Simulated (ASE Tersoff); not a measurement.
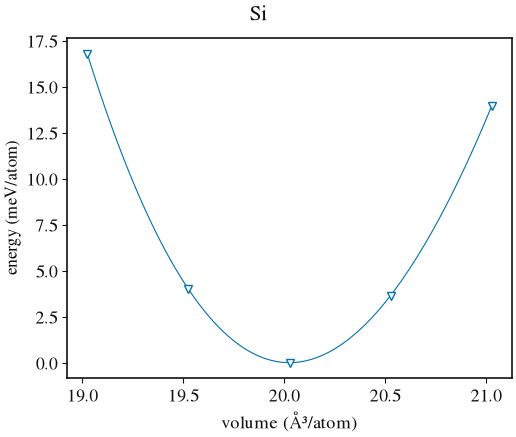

The figure shows the energy against volume for Si, space group Fd-3m (No. 227).

Starting cell:
```
CELL_PARAMETERS angstrom
0.00000 2.72185 2.72185
2.72185 0.00000 2.72185
2.72185 2.72185 0.00000
ATOMIC_POSITIONS crystal
Si 0.50000 0.50000 0.50000
Si 0.75000 0.75000 0.75000
```

How it was computed, with ASE Tersoff ASE 3.29.0: interatomic potential or force field; energies at scaled volumes of the given cell, shape and fractions fixed unless a setting frees them, counted from the fit's minimum, third-order Birch-Murnaghan fit.

```json
{"setting": "method", "value": "Tersoff"}
{"setting": "potentials", "value": "Si.tersoff"}
```

### Give the fitted equation-of-state parameters.

A third-order Birch–Murnaghan fit gives V0 = 20.03 Å³/atom, B0 = 97.7 GPa and B′ = 4.6.

The ASE Tersoff run behind this needed 0.56 s of wall time on one thread of Arm Neoverse V2. The host was shared, so the time is rough.
